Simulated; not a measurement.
## B_i (4-fold void) (+2) in a 54-atom cell of BP (F-43m)

How does the lattice of BP (F-43m) respond to B_i (4-fold void) at charge +2, and which states lie at the filling edge? The model is a cell of 54 host atoms with 1 B put in.

Calculated with an electronic-structure code; plane-wave PAW DFT, r2SCAN; relaxation and single points of a defect supercell at fixed charge in a uniform background.

### 1. The starting structure

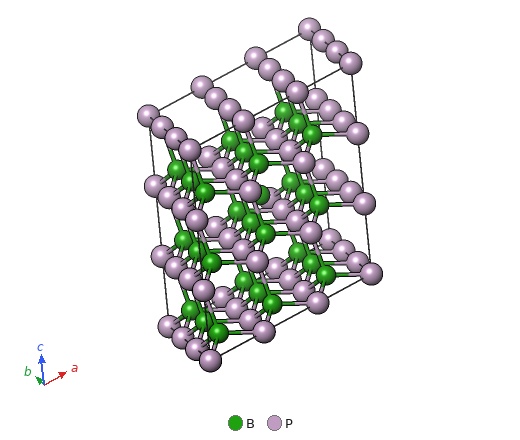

The cell as given, slightly off an axis (boron green, phosphorus pink). Bonds to atoms that aren't drawn are left out. Some periodic images of atoms are drawn too.

The cell holds 55 atoms: 28 B and 27 P. Cell: a = 9.623 Å, b = 9.623 Å, c = 9.623 Å, α = 60.0°, β = 60.0°, γ = 60.0°. It derives from BP (space group F-43m). Nearest the centre at fractional (0.750, 0.083, 0.750): B55 at 0.00 Å, B41 at 1.96 Å, B37 at 1.96 Å, B5 at 1.96 Å, B47 at 1.96 Å, P36 at 2.27 Å, P52 at 2.27 Å, P22 at 2.27 Å. The cell carries charge +2.

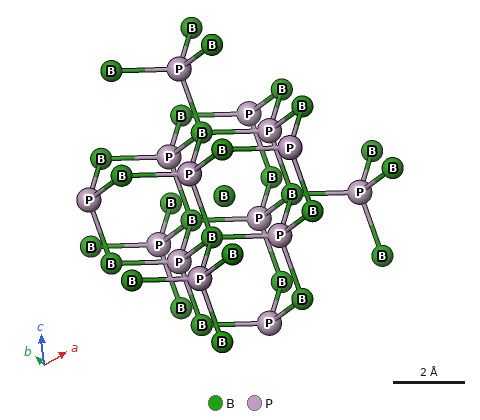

The atoms within 5 Å of the centre.

Coordinates:

```xyz
55
Lattice="0.0000 6.8048 6.8048 6.8048 0.0000 6.8048 6.8048 6.8048 0.0000" Properties=species:S:1:pos:R:3 pbc="T T T"
B     0.0000    0.0000    0.0000
P     3.4024    3.4024    3.4024
B     2.2683    2.2683    0.0000
P     5.6707    5.6707    3.4024
B     4.5365    4.5365    0.0000
P     7.9389    7.9389    3.4024
B     2.2683    0.0000    2.2683
P     5.6707    3.4024    5.6707
B     4.5365    2.2683    2.2683
P     7.9389    5.6707    5.6707
B     6.8048    4.5365    2.2683
P    10.2072    7.9389    5.6707
B     4.5365    0.0000    4.5365
P     7.9389    3.4024    7.9389
B     6.8048    2.2683    4.5365
P    10.2072    5.6707    7.9389
B     9.0731    4.5365    4.5365
P    12.4755    7.9389    7.9389
B     0.0000    2.2683    2.2683
P     3.4024    5.6707    5.6707
B     2.2683    4.5365    2.2683
P     5.6707    7.9389    5.6707
B     4.5365    6.8048    2.2683
P     7.9389   10.2072    5.6707
B     2.2683    2.2683    4.5365
P     5.6707    5.6707    7.9389
B     4.5365    4.5365    4.5365
P     7.9389    7.9389    7.9389
B     6.8048    6.8048    4.5365
P    10.2072   10.2072    7.9389
B     4.5365    2.2683    6.8048
P     7.9389    5.6707   10.2072
B     6.8048    4.5365    6.8048
P    10.2072    7.9389   10.2072
B     9.0731    6.8048    6.8048
P    12.4755   10.2072   10.2072
B     0.0000    4.5365    4.5365
P     3.4024    7.9389    7.9389
B     2.2683    6.8048    4.5365
P     5.6707   10.2072    7.9389
B     4.5365    9.0731    4.5365
P     7.9389   12.4755    7.9389
B     2.2683    4.5365    6.8048
P     5.6707    7.9389   10.2072
B     4.5365    6.8048    6.8048
P     7.9389   10.2072   10.2072
B     6.8048    9.0731    6.8048
P    10.2072   12.4755   10.2072
B     4.5365    4.5365    9.0731
P     7.9389    7.9389   12.4755
B     6.8048    6.8048    9.0731
P    10.2072   10.2072   12.4755
B     9.0731    9.0731    9.0731
P    12.4755   12.4755   12.4755
B     5.6707   10.2072    5.6707
```

Known beforehand: the electronic dielectric constant, 9.31, and the static one, 9.42, computed on the host (DFPT, PBEsol, on the r2SCAN cell), and a cell off the functional's own equilibrium shifts the ionic part.

The cell's shortest repeat is 9.6 Å.

Spin is on, and the cell's moment is fixed at 1 μB.

### 2. Relaxation, r2SCAN

Random displacements of about 0.05 Å break the site symmetry at the start, so that the relaxation can reach a distorted minimum if there is one. Forces are taken on a 2×2×2 shifted mesh. The cell holds 2 electrons fewer than the neutral one, with a uniform background that keeps it neutral on the whole. The electron count is odd, so at least one spin is unpaired; this run locks the moment at 1 μB.

Contents of qp2_M1.relax/input.yaml:

```yaml
crystal:
  lattice:
    - [0.0, 2.26826757, 2.26826757]
    - [2.26826757, 0.0, 2.26826757]
    - [2.26826757, 2.26826757, 0.0]
  atoms:
    - { symbol: B, position: [0.0, 0.0, 0.0] }
    - { symbol: P, position: [0.75, 0.75, 0.75] }
  supercell: [3, 3, 3]
  defects: [{ interstitial: { symbol: B, position: [0.75, 0.083333, 0.75] } }]
total_charge: 2
basis:
  ecutwfc: 500
  xc_grid: 2
hamiltonian:
  xc: r2scan
kpoints:
  mp_grid: { grid: [2, 2, 2], shift: [0.5, 0.5, 0.5] }
magnetization:
  spin_polarized: true
  initial_magnetization: 1
  spin_locking: { lock_magnetization: hard }
scf:
  occupations: { method: fixed }
  max_iter: 100
output:
  forces: true
  charged_corrections: { epsilon: 9.31, static_epsilon: 9.42 }
relax:
  f_tol: 0.02
  max_steps: 80
  random_displacement: { amplitude: 0.05, seed: 4974 }
checkpoint:
  write: "../qp2_M1.relax.run"
  compress: false
  write_wavefunctions: true
  write_every: 100000
```

On the command line:

```console
> dft run input.yaml --threads 4 --pin off --max-ram 7536MiB --backend cpu --events-out ev --progress --plain --runs-dir out
```

Numbers of over 12 decimals in the logs are rounded to 6 here.

Output:

```text
[... repeated set-up lines and file paths are left out, and long positions are rounded to six places ...]
Warning: This run holds its total moment fixed (magnetization.spin_locking.lock_magnetization: hard) and mixes its density by anderson or broyden (scf.mixing.algorithm, typed or taken by auto). [...]
Engine: dft, aarch64-unknown-linux-gnu
Pseudopotentials: kind: paw
Pseudopotential: B, paw, valence charge 3, recommended cutoff 500 eV (meta_gga), B.paw
Pseudopotential: P, paw, valence charge 5, recommended cutoff 500 eV (meta_gga), P.paw
Functional definition: r2SCAN
  parameter k0 = 0.174
  parameter k1 = 0.065
  parameter a1 = 4.9479
  exchange = r2scan_x(k0 = k0, k1 = k1, a1 = a1)
  correlation = r2scan_c
Crystal: 55 atoms, lattice volume = 630.197 Å³
Basis set: ecut = 500 eV, 16049 PW (Γ), exchange–correlation on 144×144×144 points (8 copies of the dense FFT grid, shifted against one another)
Bands: 164, of which v1, the nominal top of the filled ones, is band 109 counted from 1 (108 counted from 0)
Symmetry: 1 space group operations
k-points: 4 of 8 (time reversal used)
Non-local potential: B, projectors of the file, l = 0: 2, l = 1: 2, l = 2: 1
Non-local potential: P, projectors of the file, l = 0: 2, l = 1: 2, l = 2: 2
PAW form: soft (Blöchl's): semilocal exchange-correlation on the pseudo side does not see the compensation charge
PAW frozen core: B, regenerated for the run's functional (the file was generated under x = pbe(κ = 0.804, μ = 0.219515), c = pbe(β = 0.066725))
PAW frozen core: P, regenerated for the run's functional (the file was generated under x = pbe(κ = 0.804, μ = 0.219515), c = pbe(β = 0.066725))
PAW one-centre angular grid: B, 302 points (default); XC on 160 Gauss nodes
PAW one-centre angular grid: P, 302 points (default); XC on 160 Gauss nodes
Initial density: superposition of atomic densities (chi_scale 0.1, normalization cell)
Starting moments: Σ|m| = 1 μB on 55 of 55 sites
Initial wavefunctions: pseudopotential atomic-orbital guess
Functional: x = r2scan, c = r2scan; τ floored in thin density (d = 2e-4 eV/Å³)
SCF iter   1: F=—  HF=-24929.244991 eV  |F-HF|=—  |Δ(HF+E_count)|=         —  Δρ=4.32e-2 (↑4.28e-2 ↓4.32e-2)  dr2=4.96e1  dr2_τ=1.37e0  dr2_m=2.78e-2  M=1.000 μB ∫|m|=1.002 μB  β_m=1.20  ethr=3.10e-3  ⟨swp⟩=5.0  Hψ=4611  notcnv=0  defer=408
preconditioner: auto → Resta (q_TF=auto, 2.284 Å⁻¹)  ε∞=4.5  [insulator: Δε(μ)=0.424 eV  Ē_g=11.645 eV  n_scr=136 (ndim 8)  ℏωp=21.8 eV  f_vac=0.000  ε∞_Penn≈4.5]
spin=Collinear: Resta preconditioning applied to the charge; magnetization (m = ρ↑ − ρ↓) channel mixes plain (no charge-response kernel on spin).
SCF iter   2: F=—  HF=-24921.982320 eV  |F-HF|=—  |Δ(HF+E_count)|=    7.26e0  Δρ=2.97e-2 (↑2.96e-2 ↓2.97e-2)  dr2=2.23e1  dr2_τ=3.95e-2  dr2_m=1.58e-3  M=1.000 μB ∫|m|=1.064 μB  β_m=1.20  ethr=3.10e-3  ⟨swp⟩=2.5  Hψ=2147  notcnv=0  defer=416  κ⁻¹=1.0e0(r=1)
SCF iter   3: F=—  HF=-24918.524089 eV  |F-HF|=—  |Δ(HF+E_count)|=    3.46e0  Δρ=1.04e-2 (↑1.03e-2 ↓1.04e-2)  dr2=2.51e0  dr2_τ=9.46e-3  dr2_m=9.30e-4  M=1.000 μB ∫|m|=1.169 μB  β_m=1.20  ethr=3.10e-3  ⟨swp⟩=2.6  Hψ=1834  notcnv=0  defer=419  κ⁻¹=5.5e-2(r=2)
SCF iter   4: F=—  HF=-24918.470699 eV  |F-HF|=—  |Δ(HF+E_count)|=   5.34e-2  Δρ=5.14e-3 (↑5.14e-3 ↓5.13e-3)  dr2=7.03e-1  dr2_τ=1.76e-3  dr2_m=4.74e-4  M=1.000 μB ∫|m|=1.137 μB  β_m=1.20  ethr=1.16e-3  ⟨swp⟩=2.5  Hψ=1481  notcnv=0  defer=427  κ⁻¹=7.8e-3(r=3)
SCF iter   5: F=—  HF=-24918.440702 eV  |F-HF|=—  |Δ(HF+E_count)|=   3.00e-2  Δρ=1.11e-3 (↑1.11e-3 ↓1.04e-3)  dr2=2.15e-2  dr2_τ=5.51e-4  dr2_m=5.17e-4  M=1.000 μB ∫|m|=1.083 μB  β_m=1.20  ethr=3.24e-4  ⟨swp⟩=2.9  Hψ=1813  notcnv=0  defer=427  κ⁻¹=1.3e-4(r=4)
SCF iter   6: F=—  HF=-24918.444161 eV  |F-HF|=—  |Δ(HF+E_count)|=   3.46e-3  Δρ=6.87e-4 (↑6.60e-4 ↓6.87e-4)  dr2=7.43e-3  dr2_τ=1.67e-4  dr2_m=5.07e-5  M=1.000 μB ∫|m|=1.101 μB  β_m=1.20  ethr=9.92e-6  ⟨swp⟩=3.2  Hψ=2052  notcnv=0  defer=428  κ⁻¹=1.0e-4(r=5)
SCF iter   7: F=—  HF=-24918.446943 eV  |F-HF|=—  |Δ(HF+E_count)|=   2.78e-3  Δρ=2.91e-4 (↑2.51e-4 ↓2.91e-4)  dr2=1.03e-3  dr2_τ=2.28e-5  dr2_m=3.80e-5  M=1.000 μB ∫|m|=1.110 μB  β_m=1.20  ethr=3.42e-6  ⟨swp⟩=2.5  Hψ=2010  notcnv=0  defer=428  κ⁻¹=2.9e-5(r=6)
SCF iter   8: F=—  HF=-24918.447398 eV  |F-HF|=—  |Δ(HF+E_count)|=   4.55e-4  Δρ=1.89e-4 (↑1.80e-4 ↓1.89e-4)  dr2=4.45e-4  dr2_τ=9.80e-6  dr2_m=3.56e-6  M=1.000 μB ∫|m|=1.104 μB  β_m=1.20  ethr=4.74e-7  ⟨swp⟩=2.5  Hψ=1792  notcnv=0  defer=428  κ⁻¹=5.8e-6(r=7)
SCF iter   9: F=—  HF=-24918.447680 eV  |F-HF|=—  |Δ(HF+E_count)|=   2.82e-4  Δρ=3.15e-5 (↑3.15e-5 ↓2.77e-5)  dr2=1.43e-5  dr2_τ=2.48e-7  dr2_m=1.31e-6  M=1.000 μB ∫|m|=1.101 μB  β_m=1.20  ethr=2.05e-7  ⟨swp⟩=2.5  Hψ=1784  notcnv=0  defer=428  κ⁻¹=6.5e-7(r=8)
SCF iter  10: F=—  HF=-24918.447687 eV  |F-HF|=—  |Δ(HF+E_count)|=   7.33e-6  Δρ=1.22e-5 (↑1.22e-5 ↓1.14e-5)  dr2=2.40e-6  dr2_τ=1.43e-7  dr2_m=8.17e-8  M=1.000 μB ∫|m|=1.101 μB  β_m=1.20  ethr=4.61e-9  ⟨swp⟩=4.6  Hψ=3547  notcnv=0  κ⁻¹=1.6e-7(r=8)
SCF iter  11: F=-24918.447683 eV  HF=-24918.447684 eV  |F-HF|=1.47e-6  |Δ(HF+E_count)|=   2.96e-6  Δρ=6.36e-6 (↑6.16e-6 ↓6.36e-6)  dr2=6.52e-7  dr2_τ=4.52e-8  dr2_m=5.76e-9  M=1.000 μB ∫|m|=1.102 μB  ethr=1.10e-9  ⟨swp⟩=3.6  Hψ=3085  notcnv=0
SCF 1 converged in 11 iterations: F = -24918.447683 eV  dr2 = 6.52e-7
  greatest PAW one-centre occupation: 0.780 electrons in one spin orbital (limit 2), on the P atom at site 39 (counted from 0), in its partial waves of l = 0
relax step   1: F+E_penalty+E_count = -24918.44768297 eV  Δ(F+E_penalty+E_count) = +0.000e0 eV  max|allowed force component| = 2.585e0 eV/Å  Δτ_max = 0.0000 Å  (11 SCF iters, dr2 threshold 1.00e-5 eV, accepted)
[... the SCF cycles and remarks between the steps are left out from here to the last step ...]
relax step   2: F+E_penalty+E_count = -24920.12261106 eV  Δ(F+E_penalty+E_count) = -1.675e0 eV  max|allowed force component| = 8.644e-1 eV/Å  Δτ_max = 0.0831 Å  (8 SCF iters, dr2 threshold 1.00e-4 eV, accepted)
relax step   3: F+E_penalty+E_count = -24920.50565545 eV  Δ(F+E_penalty+E_count) = -3.830e-1 eV  max|allowed force component| = 3.476e-1 eV/Å  Δτ_max = 0.2000 Å  (8 SCF iters, dr2 threshold 4.67e-5 eV, accepted)
relax step   4: F+E_penalty+E_count = -24920.66545291 eV  Δ(F+E_penalty+E_count) = -1.598e-1 eV  max|allowed force component| = 4.406e-1 eV/Å  Δτ_max = 0.2000 Å  (9 SCF iters, dr2 threshold 1.35e-5 eV, accepted)
[...]
SCF iter   4: F=—  HF=-24920.845669 eV  |F-HF|=—  |Δ(HF+E_count)|=   2.24e-4  Δρ=2.59e-5 (↑2.37e-5 ↓2.59e-5)  dr2=1.18e-5  dr2_τ=4.64e-8  dr2_m=7.40e-7  M=1.000 μB ∫|m|=1.181 μB  β_m=1.20  ethr=3.93e-8  ⟨swp⟩=2.9  Hψ=1777  notcnv=0  defer=428  κ⁻¹=2.3e-2(r=3)
SCF iter   5: F=—  HF=-24920.845675 eV  |F-HF|=—  |Δ(HF+E_count)|=   5.75e-6  Δρ=1.39e-5 (↑1.39e-5 ↓1.17e-5)  dr2=3.50e-6  dr2_τ=8.66e-9  dr2_m=3.99e-8  M=1.000 μB ∫|m|=1.181 μB  β_m=1.20  ethr=5.43e-9  ⟨swp⟩=2.6  Hψ=1788  notcnv=0  defer=428  κ⁻¹=2.8e-3(r=4)
SCF iter   6: F=—  HF=-24920.845675 eV  |F-HF|=—  |Δ(HF+E_count)|=   7.14e-8  Δρ=7.86e-6 (↑6.28e-6 ↓7.86e-6)  dr2=9.86e-7  dr2_τ=4.42e-9  dr2_m=1.94e-8  M=1.000 μB ∫|m|=1.181 μB  β_m=1.20  ethr=1.61e-9  ⟨swp⟩=2.0  Hψ=1674  notcnv=0  defer=428  κ⁻¹=1.7e-3(r=5)
SCF iter   7: F=—  HF=-24920.845675 eV  |F-HF|=—  |Δ(HF+E_count)|=   2.55e-7  Δρ=2.19e-6 (↑2.19e-6 ↓2.15e-6)  dr2=8.77e-8  dr2_τ=5.59e-10  dr2_m=1.05e-8  M=1.000 μB ∫|m|=1.181 μB  β_m=1.20  ethr=4.61e-11  ⟨swp⟩=3.1  Hψ=4019  notcnv=0  κ⁻¹=1.4e-4(r=6)
SCF iter   8: F=—  HF=-24920.845675 eV  |F-HF|=—  |Δ(HF+E_count)|=   7.01e-8  Δρ=1.23e-6 (↑1.23e-6 ↓1.09e-6)  dr2=3.48e-8  dr2_τ=1.66e-10  dr2_m=7.30e-10  M=1.000 μB ∫|m|=1.181 μB  β_m=1.20  ethr=4.04e-11  ⟨swp⟩=4.5  Hψ=3833  notcnv=0  κ⁻¹=2.9e-5(r=7)
SCF iter   9: F=-24920.845676 eV  HF=-24920.845675 eV  |F-HF|=2.35e-9  |Δ(HF+E_count)|=   6.21e-9  Δρ=5.30e-7 (↑5.19e-7 ↓5.30e-7)  dr2=4.78e-9  dr2_τ=5.11e-11  dr2_m=3.67e-10  M=1.000 μB ∫|m|=1.181 μB  ethr=1.60e-11  ⟨swp⟩=3.6  Hψ=3085  notcnv=0
SCF 8 converged in 9 iterations: F = -24920.845676 eV  dr2 = 4.78e-9
relax step   8: F+E_penalty+E_count = -24920.84567550 eV  Δ(F+E_penalty+E_count) = -1.223e-3 eV  max|allowed force component| = 1.411e-2 eV/Å  Δτ_max = 0.0082 Å  (9 SCF iters, accepted)
NSCF: frozen V_eff on 4 k-points
the band table was solved once a step of the walk had ended and its energy, with any forces and stress, was formed, with the checks that follow a solve (7525 applications of the Hamiltonian). They found nothing against the state; [...]
iter 1 solved again at ethr=2.21e-12 eV; its pass at ethr=3.10e-3 eV (dr2=4.80e-9 eV) is discarded
SCF iter   1: F=—  HF=-24920.845675 eV  |F-HF|=—  |Δ(HF+E_count)|=         —  Δρ=5.30e-7 (↑5.19e-7 ↓5.30e-7)  dr2=4.79e-9  dr2_τ=5.10e-11  dr2_m=3.64e-10  M=1.000 μB ∫|m|=1.181 μB  β_m=1.20  ethr=2.21e-12  ⟨swp⟩=2.0  Hψ=4523  notcnv=0
SCF iter   2: F=-24920.845676 eV  HF=-24920.845676 eV  |F-HF|=1.03e-9  |Δ(HF+E_count)|=   2.47e-9  Δρ=3.77e-7 (↑3.77e-7 ↓3.57e-7)  dr2=2.80e-9  dr2_τ=2.19e-11  dr2_m=5.72e-11  M=1.000 μB ∫|m|=1.181 μB  ethr=2.21e-12  ⟨swp⟩=2.8  Hψ=2352  notcnv=0
SCF 9 converged in 2 iterations: F = -24920.845676 eV  dr2 = 2.80e-9
NSCF: frozen V_eff on 4 k-points
the band table was solved once a step of the walk had ended and its energy, with any forces and stress, was formed, with the checks that follow a solve (4758 applications of the Hamiltonian). They found nothing against the state; [...]
SCF converged after 2 iterations
Stability not checked: this state was not tested for a lower state beside it, because the mixer in use, unlike msr1, does not test its closes by its own steps (another_mixer; see scf.mixing.algorithm and scf.lower_state_search)
Magnetization: 1.0000 μB (109.0000 up, 108.0000 down)
Absolute magnetization: 1.1837 μB (∫|ρ↑−ρ↓|, with the PAW one-centre terms)
Spin contamination: 0.0107 ħ² per cell (⟨S²⟩ above its minimum at these occupations)
Per-site moments (μB) at R_I (Å): [(0.00479697, 0.806125), (0.00283856, 0.806015), (0.00993525, 0.798386), [... 52 left out ...]
Free energy (F): -24920.845676 eV
Harris-Foulkes:  -24920.845676 eV  (|F-HF|=1.03e-9)
Internal energy: -24920.845676 eV  (E = F + TS)
E sigma→0 (E₀):  -24920.845676 eV
Fermi energy:    9.257657 (↑ 9.257657, ↓ 9.150275) eV
--- Per-component energies (eV) ---
  E_band       = 533.735979
  E_kinetic    = 3300.557386
  E_local      = -1812.077034  (includes V_loc(G=0)·N_el)
  E_nonlocal   = 1196.632329
  E_hartree    = 467.846381
  E_xc         = -2470.923315
  E_vxc        = -2932.777986  (∫ρ·V_xc dr)
  E_paw        = -17785.857316  (= ΣΔE_a)
  E_vpaw       = -288.193359  (= ΣTr[D̂ρ^β])
  E_aug_tail   = -0.000028  (compensation charges beyond the density's cutoff)
  E_vtau       = 133.901946  (kinetic-family band-sum trace: ∫τ·v_τ [+ j·A + Jᵃ·Aᵃ] dr)
  E_ewald      = -7814.054964
  E_core_change = -2.969116  (= ΣΔE_core)
  E_smearing   = -0.000000  (= −TS)
  E_closure    = -0.000000  (closes the sum)
  E_deformation_potential = 32.946970  (in the stress; not in F)
  Σ components = -24920.845676   (vs F -24920.845676, Δ=0.00e0)
--- Forces (eV/Å), atoms counted from 1 ---
  atom   1  B      0.00038772    -0.00297928     0.00291603
  atom   2  P      0.00031030     0.00134299    -0.00151522
  [... 2 atoms left out ...]
  atom   5  B     -0.00184275     0.00798868     0.00904123
  [... 16 atoms left out ...]
  atom  22  P      0.00572397     0.00136739    -0.00320455
  [... 1 atom left out ...]
  atom  24  P      0.00455878     0.00072108    -0.00052818
  [... 11 atoms left out ...]
  atom  36  P      0.00090137     0.00101221    -0.00369166
  atom  37  B     -0.00378444    -0.00029321     0.00025795
  [... 3 atoms left out ...]
  atom  41  B     -0.00171999    -0.00719530    -0.00774811
  [... 5 atoms left out ...]
  atom  47  B      0.00473038    -0.00620042     0.00911548
  [... 4 atoms left out ...]
  atom  52  P     -0.01412140     0.00211844    -0.00662244
  [... 1 atom left out ...]
  atom  54  P      0.00241727     0.00290031    -0.00166324
  atom  55  B     -0.00186220    -0.00214747    -0.00338291
  max |Σ_I F_I| component: 1.41e-3 eV/Å
--- Charged-cell corrections in eV (Makov–Payne, q = +2.000 e, ε = 9.420) ---
  F (periodic)     = -24920.845676  (uncorrected; the corrections below are reported, never added to it)
  E_corr1          = +1.029939  (monopole, q²α_M/2εL)
  F Makov-Payne    = -24919.815736  (F + E_corr1; no measured alignment; for a localised charge, not one spread in a band: unchecked)
  no potential alignment in this run, which stands beside a crystal: run the host's input off dft write-host-input, and read the two finished runs by dft place-levels (neither reads a slab, a wire or a sheet, whose cell leaves a vacuum)
--- Band table (eV; the first three rows and the last of 8) ---
  k-point 0 ↑: bands = ["-7.3752", "-6.2201", "-5.5752", "-5.3709", [... 156 left out ...] "15.6115", "15.7588", "16.2911", "16.5433"]
  k-point 1 ↑: bands = ["-7.2830", "-6.1955", "-5.9295", "-5.5795", [... 156 left out ...] "15.7807", "15.8199", "15.9036", "15.9314"]
  [... further k-points left out ...]
--- Relaxed structure (8 steps of the walk, 8 accepted, 0 SCFs on fresh bases) ---
  F+E_penalty+E_count = -24920.84567550 eV   max|allowed force component| = 1.411e-2 eV/Å
  atoms:
    - { symbol: B, position: [-0.000195, -0.000352, 0.001843] }
    - { symbol: P, position: [0.250645, 0.250048, 0.250400] }
    [... 2 atoms left out ...]
    - { symbol: B, position: [-0.005408, -0.001267, 0.674766] }
    [... 16 atoms left out ...]
    - { symbol: P, position: [0.577322, 0.257239, 0.574571] }
    [... 1 atom left out ...]
    - { symbol: P, position: [0.580109, 0.247757, 0.924716] }
    [... 11 atoms left out ...]
    - { symbol: P, position: [0.580077, 0.914237, 0.924530] }
    - { symbol: B, position: [0.663801, -0.002014, 0.007010] }
    [... 3 atoms left out ...]
    - { symbol: B, position: [0.664561, -0.001274, 0.674520] }
    [... 5 atoms left out ...]
    - { symbol: B, position: [0.664545, 0.328807, 0.674755] }
    [... 4 atoms left out ...]
    - { symbol: P, position: [0.923006, 0.911540, 0.574720] }
    [... 1 atom left out ...]
    - { symbol: P, position: [0.913597, 0.914258, 0.924736] }
    - { symbol: B, position: [0.784471, 0.118810, 0.645649] }
```

Elapsed: 7.1 min, on 4 threads of Arm Neoverse V2, shared host; peak memory 3.6 GiB; 28 min of CPU time.

(Part 1 of 2 ends here.)

[Logs are printed without paths, hosts, clocks, repeated set-up lines and the standing remarks that a program may print on its own settings, such as how far it seeks lower states.]

[Hosts, paths, dates, database ids (printed as entryN), source tags and the programs' standing remarks are cut or masked in the printed files.]

[A defect's name tells the site on which it was built; relaxed atoms can leave that site.]

[For some hosts the program warned that the k-mesh of the response run may be too coarse for force constants and the static dielectric constant; such warnings are not shown here.]
